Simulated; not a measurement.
# ε₂ of GeSe: LDA, PBEsol and r²SCAN compared

GeSe, orthorhombic, space group Pnma (No. 62), a = 10.790 Å, b = 3.820 Å and c = 4.380 Å. The same cell was run with LDA, PBEsol and r²SCAN on 4 × 8 × 6 k-points with the bands interpolated in between, for independent particles. The plot shows ε₂ for a field along the crystal's 10.79 Å period.

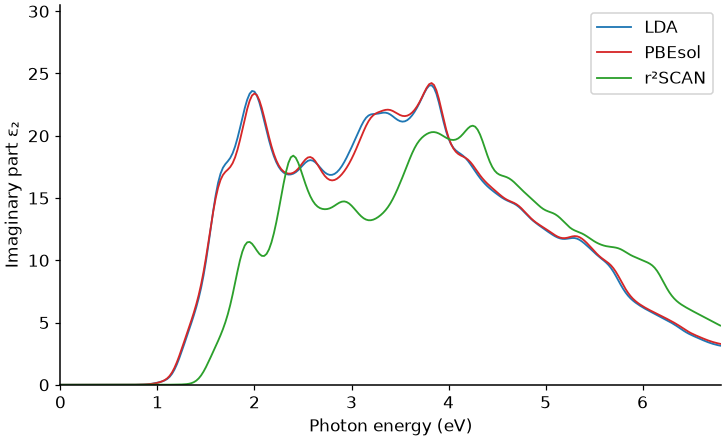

| functional | smallest vertical gap (eV) | ε∞, field along the crystal's 10.79 Å period |
| --- | --- | --- |
| LDA | 0.68 | 18.73 |
| PBEsol | 0.68 | 18.71 |
| r²SCAN | 0.94 | 14.68 |

r²SCAN opens the widest vertical gap, 0.94 eV, 0.26 eV more than PBEsol, and has the lowest ε∞. Local fields are left out. All of these functionals as a rule give too small a gap.

Unless a measurement is named, the values are calculated.

Run times and hardware (SCF, optical response and bands, GeSe, 8 atoms, k-mesh 2×6×5, dense mesh 4×8×6), all on 4 threads of Intel Xeon Platinum 8259CL at 2.50GHz (Skylake/Cascade Lake), shared host:

| level | cutoff | wall time |
| --- | --- | --- |
| PBEsol | 420 eV | 2.4 min |
| LDA | 420 eV | 2.4 min |
| r2SCAN | 500 eV | 3.8 min |
